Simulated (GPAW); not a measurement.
# BN: the dielectric function

BN in the hexagonal space group P6₃mc, a = 2.536 Å and c = 4.199 Å. The response was computed with PBE in GPAW, in the random-phase approximation with local fields, on a mesh of 18 × 18 × 9 k-points, with Lorentzian lines of 0.24 eV full width, widened afterwards by a Gaussian of 0.50 eV to dampen the ripples of the k-mesh.

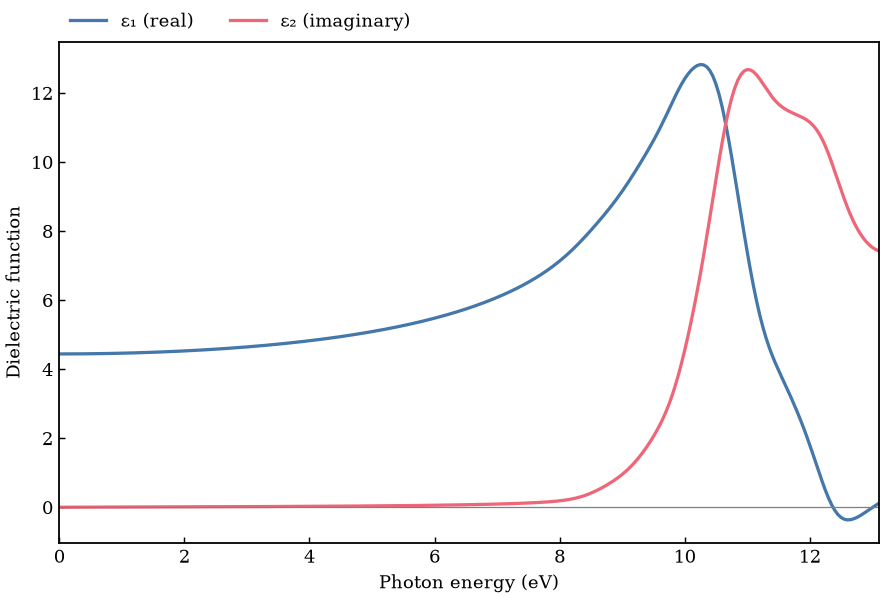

The curve of ε₁ starts from ε∞ = 4.44 with the field across the optic axis, which gives a refractive index of 2.11 for light well below the gap. ε₂ is largest at 11.0 eV, where it reaches 12.7. ε₁ dips below zero between 12.4 and 13.0 eV. The smallest vertical gap on the mesh is 8.33 eV.

Small bumps, above all near the onset, can be left over from the k-mesh. Excitons are missing, so measured absorption is stronger near its onset. The smallest gap of all, 5.19 eV on the mesh, is indirect; the weak absorption that sets in there needs phonons and is missing here. PBE as a rule gives too small gaps, so direct absorption probably starts at a higher energy in the real crystal. BN forms this wurtzite structure only under pressure.

Measured cost of this study's runs, whether or not they are used above (GPAW, PBE, BN, 4 atoms, cutoff 550 eV), all on 1 thread of Arm Neoverse V1, shared host:

| run | k-mesh | local-field cutoff | wall time |
| --- | --- | --- | --- |
| SCF | 12×12×6 | – | 17 s |
| states at fixed density | 18×18×9 | – | 85 s |
| dielectric function | 18×18×9 | 70 eV | 13 s |

Each time is that of one step. Some steps read the files of earlier runs, which need not all be listed here.
